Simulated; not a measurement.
# Monolayer Sr2CuBr2O2: surface electronic structure, part 5 of 6

Wanted: the bands by layer, the work function or ionisation potential, and valence spectra of monolayer Sr2CuBr2O2.

DFT, LDA+U, plane-wave PAW, default files, scalar-relativistic.

So far, work function, upper face (eV): step 3 (relaxing the atoms) 6.17; step 4 (bands by layer) 6.24.

## Step 6: Before relaxation

System of this step: Sr2CuBr2O2. The cell holds 7 atoms: 2 Br, 2 Sr, 1 Cu and 2 O. Its edges and angles: a = 3.991 Å, b = 3.991 Å, c = 20.038 Å, α = 90.0°, β = 90.0°, γ = 90.0°. It derives from Sr2CuBr2O2. How the cell was made: sheets cut from a layered crystal; 1 sheet. Regions: L1, 1 atom (1 Br); L2, 1 atom (1 Sr); L3, 3 atoms (2 O and 1 Cu); in, 1 atom (1 Sr); rest, 1 atom (1 Br). Vacuum lies along c.

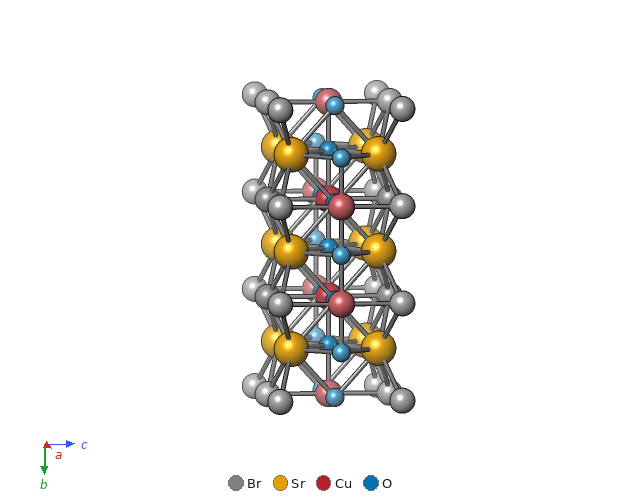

The cell of this step (bromine grey, strontium orange, copper red, oxygen blue). 1×2×1 cells are drawn. Some periodic images of atoms are drawn too.

The unrelaxed cell shows how much of the result comes from relaxation.

input.yaml reads:

```yaml
crystal:
  lattice:
    - [3.991, 0.0, 0.0]
    - [0.0, 3.991, 0.0]
    - [0.0, 0.0, 20.03798106]
  atoms:
    - { symbol: Br, position: [0.5, 0.5, 0.625710795] }
    - { symbol: Sr, position: [0.0, 0.0, 0.589793425] }
    - { symbol: Cu, position: [0.5, 0.5, 0.5], spin: 0.6 }
    - { symbol: O, position: [0.0, 0.5, 0.5] }
    - { symbol: O, position: [0.5, 0.0, 0.5] }
    - { symbol: Sr, position: [0.0, 0.0, 0.410206575] }
    - { symbol: Br, position: [0.5, 0.5, 0.374289205] }
magnetization:
  spin_polarized: true
kpoints:
  mp_grid: { grid: [8, 8, 1] }
scf:
  occupations: { method: fermi_dirac, width: 0.02 }
  n_extra_bands: 9
hamiltonian:
  xc: lda
  pseudopotentials: { kind: paw }
  hubbard: [{ species: Cu, l: d, u_eff: 6 }]
output:
  forces: true
  write_potential: true
  volumetric_format: []
  efg: { contact_densities: true }
  dos:
    projected: true
    de: 0.05
    e_range: [-30, 12]
    method: { smearing: { sigma: 0.12, scheme: gaussian } }
  eigenstates:
    kpoints:
      - [0.5, 0.5, 0.0]
      - [0.475, 0.475, 0.0]
      - [0.45, 0.45, 0.0]
      - [0.425, 0.425, 0.0]
      - [0.4, 0.4, 0.0]
      - [0.375, 0.375, 0.0]
      # [... 40 more points ...]
      - [0.5, 0.42857143, 0.0]
      - [0.5, 0.46428571, 0.0]
    e_range: [-8.0, 6.0]
    unfold:
      supercell_matrix: [[1, 0, 0], [0, 1, 0], [0, 0, 1]]
      layers:
        axis: 3
        edges: [0.174668, 0.414696, 0.459593, 0.540407, 0.585304, 0.825332]
```

Run with:

```bash
dft run input.yaml --threads 4 --pin off --max-ram 12288MiB --backend cpu --events-out ev --progress --plain --runs-dir out
```

Numbers of over 12 decimals in the logs are rounded to 6 here.

What it wrote:

```text
[...]
Crystal: 7 atoms, lattice volume = 319.167 Å³
Basis set: ecut = 420 eV, 6243 PW (Γ)
Bands: 42, of which v1, the nominal top of the filled ones, is band 33 counted from 1 (32 counted from 0)
Symmetry: 16 space group operations
[...]
k-points: 15 of 64
[...]
Starting moments: Σ|m| = 0.6 μB on 1 of 7 sites
[...]
SCF iter   1: F=—  HF=-19954.830578 eV  |F-HF|=—  |Δ(HF+E_count)|=         —  Δρ=4.15e-2 (↑4.15e-2 ↓3.71e-2)  dr2=2.61e1  dr2_m=3.65e-2  M=0.601 μB ∫|m|=0.618 μB  β_m=0.30  ethr=3.10e-3  ⟨swp⟩=15.9  Hψ=8985  notcnv=0
[...]
SCF iter  18: F=-19948.832888 eV  HF=-19948.832888 eV  |F-HF|=8.73e-11  |Δ(HF+E_count)|=  5.46e-10  Δρ=2.20e-7 (↑1.29e-7 ↓2.20e-7)  dr2=1.21e-10  dr2_m=5.70e-11  M=0.200 μB ∫|m|=0.206 μB  ethr=7.52e-12  ⟨swp⟩=6.8  Hψ=7615  notcnv=0
SCF 1 converged in 18 iterations: F = -19948.832888 eV  dr2 = 1.21e-10
[...]
SCF converged after 18 iterations
Magnetization: 0.1996 μB (32.5998 up, 32.4002 down)
Absolute magnetization: 0.2058 μB (∫|ρ↑−ρ↓|, with the PAW one-centre terms)
[...]
Per-site moments (μB) at R_I (Å): [(0.00535408, 1.039084), (-0.000419166, 1.108346), (0.120605, 0.823144), (0.026307, 0.823144), (0.026307, 0.823144), (-0.000419166, 1.108346), (0.00535408, 1.039084)]
Free energy (F): -19948.832888 eV
[...]
Internal energy: -19948.831876 eV  (E = F + TS)
E sigma→0 (E₀):  -19948.832382 eV
Entropy (-TS):   -0.001013 eV (-0.145 meV/atom)
Fermi energy:    1.238931 eV
[...]
--- Forces (eV/Å), atoms counted from 1 ---
  atom   1  Br     0.00000000     0.00000000     2.04140493
  atom   2  Sr     0.00000000     0.00000000    -2.64062707
  atom   3  Cu     0.00000000    -0.00000000     0.00000000
  atom   4  O      0.00000000     0.00000000     0.00000000
  atom   5  O     -0.00000000     0.00000000     0.00000000
  atom   6  Sr     0.00000000     0.00000000     2.64062707
  atom   7  Br     0.00000000     0.00000000    -2.04140493
  max |Σ_I F_I| component: 2.76e-29 eV/Å
[...]
atom   1  Br V_zz =    -3.760849   η = 0.0000   by run symmetry: allowed
[...]
atom   2  Sr V_zz =    +4.360949   η = 0.0000   by run symmetry: allowed
[...]
atom   3  Cu V_zz =    -5.607981   η = 0.0000   by run symmetry: allowed
[...]
atom   4  O  V_zz =   +11.694015   η = 0.1640   by run symmetry: allowed
[...]
atom   5  O  V_zz =   +11.694015   η = 0.1640   by run symmetry: allowed
[...]
atom   6  Sr V_zz =    +4.360949   η = 0.0000   by run symmetry: allowed
[...]
atom   7  Br V_zz =    -3.760849   η = 0.0000   by run symmetry: allowed
[...]
--- Band table (eV; the first three rows and the last of 30) ---
  k-point 0 ↑: bands = [... 29 lower, -1.0858, -0.5967, 0.1274, 0.1274, 3.1595, 3.6130, 4.0543, 4.2594, ... 5 higher]
  k-point 1 ↑: bands = [... 29 lower, -0.9421, -0.4511, 0.1125, 0.1845, 3.5185, 3.9034, 4.1481, 4.4837, ... 5 higher]
  k-point 2 ↑: bands = [... 29 lower, -0.7063, -0.1849, 0.0704, 0.4532, 4.2023, 4.3728, 4.6239, 4.8984, ... 5 higher]
  k-point 14 ↓: bands = [... 29 lower, 0.0413, 0.2609, 0.7667, 3.3183, 5.6376, 5.7154, 5.8494, 5.8494, ... 5 higher]
Occupation matrices written to <dir>
```

It took 28 s on 4 threads of Arm Neoverse V2, shared host; peak memory 1.3 GiB; 1.8 min of CPU time.

This step gave:

| Quantity | Value |
| --- | --- |
| free energy | -19948.8329 eV |
| energy at zero smearing | -19948.8324 eV |
| smearing term TS | 0.001013 eV |
| Fermi energy | 1.239 eV |
| magnetization | 0.1996 μB |
| absolute magnetization | 0.2058 μB |
| site moments | 0.005354, -4.19e-4, 0.1206, 0.02631, 0.02631, -4.19e-4, 0.005354 μB |
| share of occupied states in no projected shell | 0.0135 of the occupied states in the window |
| DOS at the Fermi level | 1.025 states/eV/cell |
| work function, upper face | 3.975 eV |
| work function, lower face | 3.975 eV |

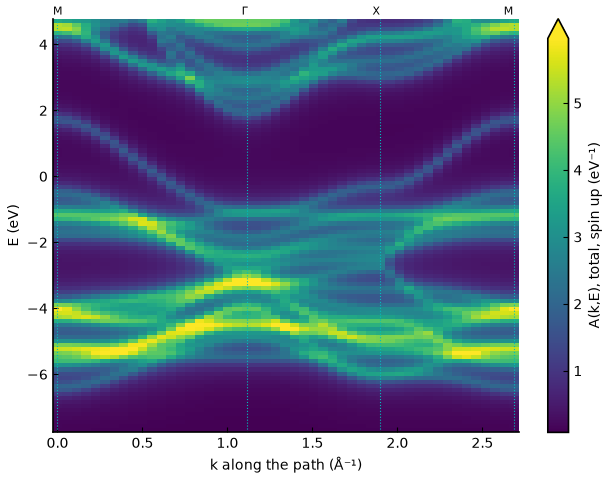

A(k,E), total, spin up over k along the path and E. Zero: Fermi level.

Peaks of A(k,E) at the labelled points: for each region the eleven nearest the zero at most, each over 6 % of that point's highest, and the highest may be left out; weight and spread sum the levels within three half widths or 0.3 eV, so near peaks share levels. Peaks of the spectral function, the first 40 of 84 rows:

| point | weight on | E (eV) | A (1/eV) | weight near the peak | rms spread of levels (eV) |
| --- | --- | --- | --- | --- | --- |
| M | total | -6.36 | 3.874 | 2 | 0.025 |
| M | total | -5.16 | 12.03 | 10 | 0.191 |
| M | total | -4 | 12.12 | 10 | 0.142 |
| M | total | -1.68 | 4.585 | 6 | 0.236 |
| M | total | -1.2 | 8.751 | 8 | 0.261 |
| M | total | -0.5 | 4.247 | 4 | 0.265 |
| M | total | 1.72 | 2.158 | 2 | 0.186 |
| M | total | 2.06 | 2.162 | 2 | 0.186 |
| M | total | 4.54 | 10.94 | 8 | 0.09 |
| M | top | -5.18 | 1.316 | 0.749 | 0.078 |
| M | top | -4.02 | 4.47 | 3.997 | 0.144 |
| M | top | -1.02 | 0.767 | 0.512 | 0.103 |
| M | top | 4.5 | 4.035 | 2.96 | 0.09 |
| M | middle | -6.36 | 2.965 | 1.575 | 0.025 |
| M | middle | -5.16 | 7.914 | 7.456 | 0.207 |
| M | middle | -3.96 | 1.826 | 0.934 | 0.038 |
| M | middle | -1.7 | 3.96 | 5.189 | 0.24 |
| M | middle | -1.2 | 6.702 | 6.211 | 0.263 |
| M | middle | -0.5 | 3.71 | 2.915 | 0.252 |
| M | middle | 1.72 | 2.024 | 1.975 | 0.186 |
| M | middle | 2.06 | 2.014 | 1.975 | 0.186 |
| M | middle | 4.58 | 1.124 | 0.744 | 0.072 |
| Γ | total | -5.44 | 4.143 | 4 | 0.28 |
| Γ | total | -4.44 | 10.31 | 12 | 0.335 |
| Γ | total | -3.96 | 9.175 | 10 | 0.247 |
| Γ | total | -3.2 | 12.14 | 9 | 0.142 |
| Γ | total | -2.36 | 8.001 | 8 | 0.325 |
| Γ | total | -1.1 | 6.995 | 4 | 0.022 |
| Γ | total | 1.94 | 4.165 | 4 | 0.228 |
| Γ | total | 2.38 | 4.746 | 6 | 0.366 |
| Γ | total | 2.88 | 5.889 | 6 | 0.27 |
| Γ | total | 3.96 | 4.477 | 2 | 0 |
| Γ | total | 4.62 | 9.352 | 8 | 0.136 |
| Γ | top | -4.5 | 0.899 | 1.256 | 0.407 |
| Γ | top | -3.92 | 1.108 | 0.563 | 0.233 |
| Γ | top | -3.2 | 4.061 | 3.006 | 0.094 |
| Γ | top | -2.44 | 1.025 | 0.442 | 0.061 |
| Γ | top | -1.84 | 0.69 | 0.565 | 0.266 |
| Γ | top | -1.12 | 0.259 | 0.087 | 0.022 |
| Γ | top | 1.94 | 1.548 | 1.562 | 0.228 |

The DOS has structure finer than the step of the table below, so its rows give means over 2 eV, whole bins alone (the curve runs from -19.7 to 4.47 eV). Peaks (eV: height): total -16.2: 13.7, -5.4: 10.6, -4.4: 14.2, -1.2: 12.7; Br 4p -5.4: 3.72, -4.4: 9.16, -3.5: 4.99, -1.2: 1.33; O 2p -4.4: 1.98, -1.7: 4.89, -1.2: 8.52; Cu 3d -5.3: 5.32, -3.4: 2.18, -1.8: 1.45, -1.2: 2.17; Sr 4d* 3.6: 2.74, 4.3: 3.65.

* holds the states left over by the projection beside any projected weight of its own, shared among the starred shells. The DOS by E, zero at the Fermi level; means over each step; 7 of 12 lines; values in states/eV/cell:

| E (eV) | total | Br 4p | O 2p | Cu 3d | Sr 4d* | Sr 5s | Cu 4s |
| --- | --- | --- | --- | --- | --- | --- | --- |
| -18 | 2.57 | 0.0256 | 0.0144 | 0.0124 | 0 | 0.0844 | 0.0868 |
| -16 | 6.94 | 0.0572 | 0.0258 | 0.0569 | 0 | 0.0979 | 0.0240 |
| -14 | 0.491 | 0.00108 | 4.4e-4 | 0.00190 | 0 | 0.00479 | 0.00490 |
| -12 | 0 | 0 | 0 | 0 | 0 | 0 | 0 |
| -10 | 0 | 0 | 0 | 0 | 0 | 0 | 0 |
| -8 | 0 | 0 | 0 | 0 | 0 | 0 | 0 |
| -6 | 3.71 | 1.09 | 0.751 | 1.57 | 0.0212 | 0.0824 | 0.127 |
| -4 | 7.17 | 3.90 | 0.853 | 2.09 | 0.0871 | 0.0720 | 0.0138 |
| -2 | 4.85 | 0.573 | 3.06 | 0.906 | 0.116 | 0.0594 | 0.00989 |
| 0 | 1.09 | 0.0690 | 0.678 | 0.271 | 0.0195 | 0.00261 | 0.0187 |
| 2 | 0.649 | 0.00584 | 0.121 | 0.0614 | 0.200 | 0.124 | 0.00141 |

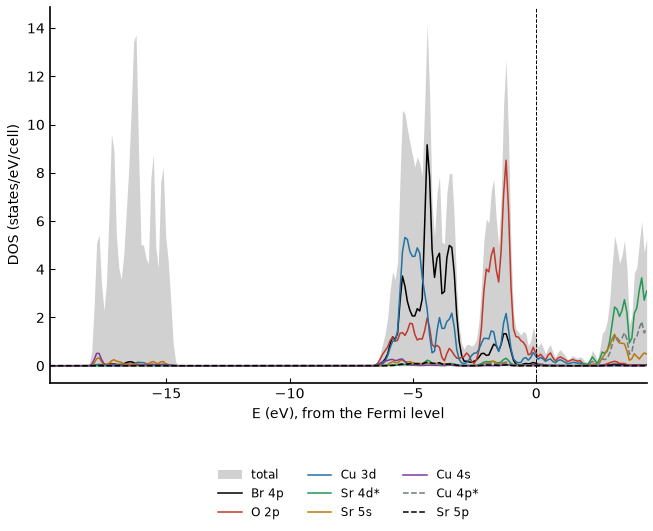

DOS, plotted against E.

Simulated valence spectra by photon energy, shown to 13 eV, since a deeper line would dwarf them at some energies; the 100 % can be that line's tail at the edge; this run's widths, added to any smearing of the DOS itself: Gaussian 0.1 eV, Lorentzian 0.2 eV plus 0.05 an eV of depth. The intensity by binding energy, zero at the Fermi level; values in % of the maximum within 13 eV:

| binding energy (eV) | 21.2 eV | 60 eV | 1486.7 eV | 5414.7 eV | 5950 eV |
| --- | --- | --- | --- | --- | --- |
| -1 | 1.60 | 1.59 | 1.27 | 1.21 | 1.21 |
| 0 | 9.59 | 11.4 | 6.37 | 4.26 | 4.20 |
| 1 | 60.6 | 61.1 | 24.2 | 16.9 | 16.7 |
| 2 | 59.9 | 63.6 | 28.9 | 19.2 | 18.8 |
| 3 | 28.9 | 20.2 | 26.2 | 25.8 | 25.8 |
| 4 | 78.3 | 45.1 | 78.0 | 81.2 | 81.3 |
| 5 | 72.4 | 87.7 | 87.8 | 63.3 | 62.4 |
| 6 | 27.3 | 27.6 | 26.8 | 23.2 | 23.2 |
| 7 | 4.19 | 4.24 | 5.01 | 4.88 | 4.90 |
| 8 | 1.73 | 1.82 | 2.82 | 3.21 | 3.25 |
| 9 | 0.992 | 1.13 | 2.38 | 3.10 | 3.17 |
| 10 | 0.652 | 0.864 | 2.52 | 3.62 | 3.72 |
| 11 | 0.464 | 0.794 | 3.15 | 4.82 | 4.96 |
| 12 | - | 0.887 | 4.55 | 7.27 | 7.50 |

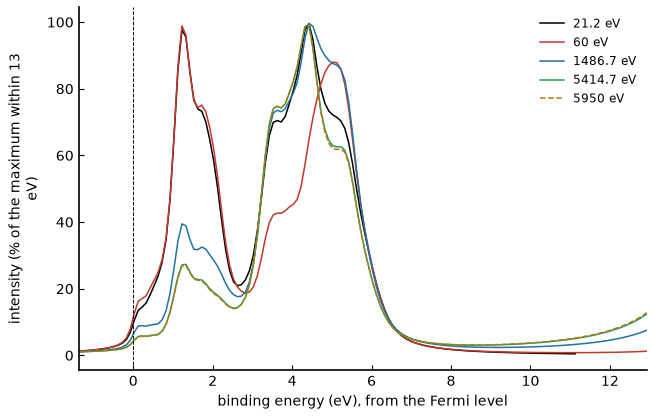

Intensity, plotted against binding energy.

Maxima picked by a test of local sharpness, so broad peaks and shoulders can be missing; peaks within 0.45 eV of a curve's cut are left out. Valence peaks, by row:

| photon energy (eV) | binding energy (eV) | height (% of the maximum within 13 eV) | main shell | its share (%) |
| --- | --- | --- | --- | --- |
| 21.2 | 4.4 | 100 | Br 4p | 71 |
| 21.2 | 3.6 | 70.58 | Br 4p | 75.58 |
| 21.2 | 1.25 | 98.89 | O 2p | 76.44 |
| 60 | 16.2 | 18.68 | Sr 4p | 54.77 |
| 60 | 5.05 | 88.11 | Cu 3d | 76.21 |
| 60 | 1.75 | 75.05 | O 2p | 70.76 |
| 60 | 1.25 | 100 | O 2p | 74.02 |
| 1487 | 16.35 | 141.6 | Sr 4p | 81.18 |
| 1487 | 4.45 | 100 | Br 4p | 64.04 |
| 1487 | 3.6 | 73.63 | Br 4p | 67.25 |
| 1487 | 1.75 | 32.55 | Cu 3d | 47.3 |
| 1487 | 1.25 | 40.03 | Cu 3d | 45.75 |
| 5415 | 16.35 | 219.9 | Sr 4p | 79.18 |
| 5415 | 4.4 | 100 | Br 4p | 88.93 |
| 5415 | 3.6 | 74.88 | Br 4p | 89.23 |
| 5415 | 1.3 | 27.68 | Br 4p | 65.74 |
| 5950 | 16.35 | 225 | Sr 4p | 78.62 |
| 5950 | 4.4 | 100 | Br 4p | 89.67 |
| 5950 | 3.6 | 74.9 | Br 4p | 89.95 |
| 5950 | 1.3 | 27.33 | Br 4p | 67.12 |

From the Fermi level. Planar mean, electrostatic potential against z:

| z (Å) | planar mean, electrostatic potential (eV) |
| --- | --- |
| 0 | 3.98 |
| 2 | 3.97 |
| 4 | 3.97 |
| 6 | 3.46 |
| 8 | -17.4 |
| 10 | -10.6 |
| 12 | -17.3 |
| 14 | 3.40 |
| 16 | 3.97 |
| 18 | 3.97 |

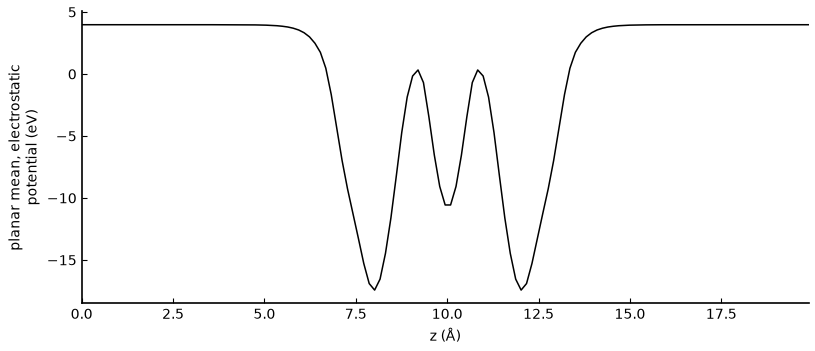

Planar mean, electrostatic potential against z.

Spectra as before, but with a recipe of its own (widths, and in some runs the light), which changes peak heights and what is resolved: Gaussian 0.1 eV, Lorentzian 0.2 eV plus 0.05 times the binding energy, unpolarised light, analyser at 45°, emission 30° from the normal, Fermi edge at 77 K; some photon energies differ too.

Levels are drawn here with a half width of 0.2 eV, so heights of A(k,E) don't compare between steps with other widths.

Side by side:

| quantity | this run | base run | difference |
| --- | --- | --- | --- |
| work function, upper face (eV) | 3.9749 | 6.2408 | -2.27 |
| work function, lower face (eV) | 3.9749 | 6.2408 | -2.27 |
| DOS at the Fermi level (states/eV/cell) | 1.0251 | 1.0649 | -0.0398 |

One result that differs is the work function, upper face, 3.97 eV against 6.24 eV.

[end of part 5 of 6]

[Logs are printed without paths, hosts, clocks, repeated set-up lines and the standing remarks that a program may print on its own settings, such as how far it seeks lower states.]

[Hosts, paths, dates, database ids (printed as entryN), source tags and the programs' standing remarks are cut or masked in the printed files.]

[Maps of the electrostatic potential energy from the program leave out the sawtooth potential of an applied field or a dipole correction, so their vacuum need not be flat; work functions include it.]
